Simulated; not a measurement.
# LaP (Fm-3m): projected density of states from a Python script

Wanted for LaP (Fm-3m): a projected density of states.

Program: an electronic-structure code, driven from Python. Level of theory: DFT PBEsol, plane waves, PAW. These are calculated values, not measurements.

## Step 1: Starting point

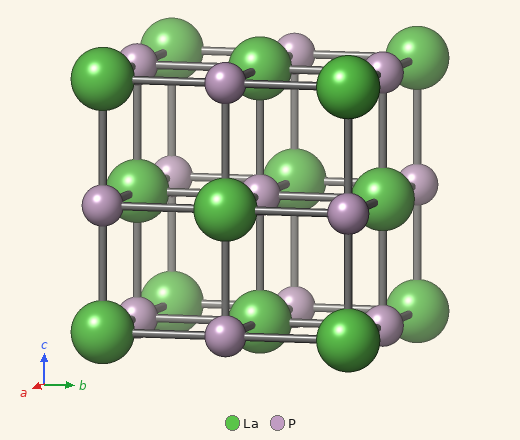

The structure that the script starts from, seen slightly off an axis (lanthanum green, phosphorus pink). The cell is the conventional one. Atoms on cell faces are repeated.

No structure file is read: the coordinates are typed or built in the script.

## Step 2: Script

pdos.py reads:

```python
'''Projected density of states of LaP.'''

import dft as az
import numpy as np

SETTINGS = {
    'xc': 'pbesol',
    'cutoff_ev': 510,
    'smearing': 'Methfessel-Paxton',
    'sigma': 0.1,
    'extra_bands': 10,
}

lattice = az.Lattice.of(
    (0.0, 3.0125, 3.0125),
    (3.0125, 0.0, 3.0125),
    (3.0125, 3.0125, 0.0),
)
sites = [
    ('La', (0.0, 0.0, 0.0)),
    ('P', (0.5, 0.5, 0.5)),
]
lap = az.Crystal(lattice=lattice)
for symbol, position in sites:
    lap = lap.atom(symbol, position)

calc = lap.calculation()
calc = calc.functional(SETTINGS['xc'])
calc = calc.basis(SETTINGS['cutoff_ev']).occupations(SETTINGS['smearing'], width=SETTINGS['sigma'])
calc = calc.kpoints(7).scf(extra_bands=SETTINGS['extra_bands'])
calc = calc.density_of_states(projected=True, energy_step=0.05)
done = calc.run()
summary = done.report

dos = done.density_of_states()
energy = np.asarray(dos.energies_ev) - dos.fermi_ev
curves = {}
for site in done.projected_density_of_states().sites:
    for shell in site.shells:
        weight = sum(np.sum(curve.g_bin_mean_per_ev, axis=0) for curve in shell.curves)
        name = f'{site.species} {shell.label}'
        curves[name] = curves.get(name, 0) + weight

print('E-EF   ' + ' '.join(f'{name:>8s}' for name in curves))
for e in np.arange(-6, 4 + 0.1, 1.0):
    print(f'{e:5.1f}  ' + ' '.join(f'{np.interp(e, energy, g):8.3f}' for g in curves.values()))
```

## Step 3: The input behind the calls

The package turns the script's settings into the engine's input:

```yaml
crystal:
  lattice:
    - [0.0, 3.0125, 3.0125]
    - [3.0125, 0.0, 3.0125]
    - [3.0125, 3.0125, 0.0]
  atoms:
    - { symbol: La, position: [0.0, 0.0, 0.0] }
    - { symbol: P, position: [0.5, 0.5, 0.5] }
basis:
  ecutwfc: 510.0
kpoints:
  mp_grid:
    grid: [7, 7, 7]
hamiltonian:
  xc: pbesol
scf:
  n_extra_bands: 10
  occupations:
    method: methfessel_paxton
    width: 0.1
output:
  dos:
    de: 0.05
    projected: true
```

## Step 4: The run

Command:

```
python pdos.py
```

The log of the run:

```text
E-EF      La 5S    La 6S    La 5P    La 5D    La 4F     P 3S     P 3P
 -6.0     0.000    0.000    0.000    0.000    0.000    0.000    0.000
 -5.0     0.000    0.000    0.000    0.000    0.000    0.000    0.000
 -4.0     0.000    0.000    0.000    0.000    0.000    0.000    0.000
 -3.0     0.000    0.000    0.000    0.000    0.000    0.000    0.000
 -2.0     0.028    0.221    0.037    0.457    0.034    0.021    1.104
 -1.0     0.005    0.017    0.276    2.117    0.153    0.040    4.615
  0.0     0.000    0.000    0.001    0.007    0.012    0.000    0.047
  1.0     0.000    0.002    0.001    0.338    0.079    0.002    0.077
  2.0     0.000    0.029    0.002    1.053    1.001    0.007    0.170
  3.0     0.002    0.101    0.003    1.444   22.834    0.039    0.077
  4.0     0.001    0.027    0.001    1.198    1.017    0.057    0.164
```

Wall time 2.6 s (1 thread of Arm Neoverse V1, shared host); peak memory 0.38 GiB.

## Step 5: The run's own record

From the engine's report, whether the script printed it or not:

| item | value |
| --- | --- |
| SCF cycles in all | 6 |
| k-points solved | 20 |
| plane waves | 1459 |
| bands | 18 |
| valence electrons | 16 |
| free energy (eV) | -6904.42218 |
| Fermi level (eV) | 8.791 |
| lowest empty less highest filled level on the mesh, by band count (eV) | -0.192 |

## Step 6: The density of states that the run wrote

From dos.tsv among the run's results, states per cell in windows of 2 eV from the Fermi level (on a coarse mesh the curve is spiky, and it ends where the bands solved end):

| from | to | states |
| --- | --- | --- |
| -10 | -8 | 1.57 |
| -8 | -6 | 0.43 |
| -6 | -4 | 0.00 |
| -4 | -2 | 0.94 |
| -2 | 0 | 5.05 |
| 0 | 2 | 1.32 |
| 2 | 4 | 14.72 |
| 4 | 6 | 3.96 |

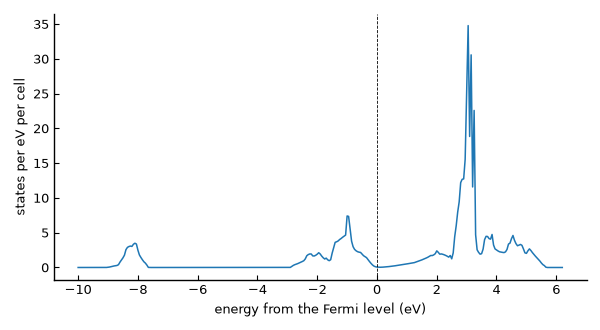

Density of states.

## Step 7: Results

| quantity | value |
| --- | --- |
| free energy | -6904.4222 eV (-3452.2111 eV/atom) |
| gap on the mesh | none |

What this shows: Filled and empty levels meet on the mesh: no gap at this level. For a metal this k-point mesh is coarse: on a finer one energies can move by several to tens of meV an atom and pressures by half a GPa or more, differences at one mesh by less. Curves are summed over the cell's atoms. Only shells that the potentials hold have channels, so projections don't add up to the total, least of all where a shell is missing (p of most metals); heights and places of peaks move with the mesh. The computed bands are complete only to about 3.9 eV above the Fermi level; beyond that the density of states is undercounted.
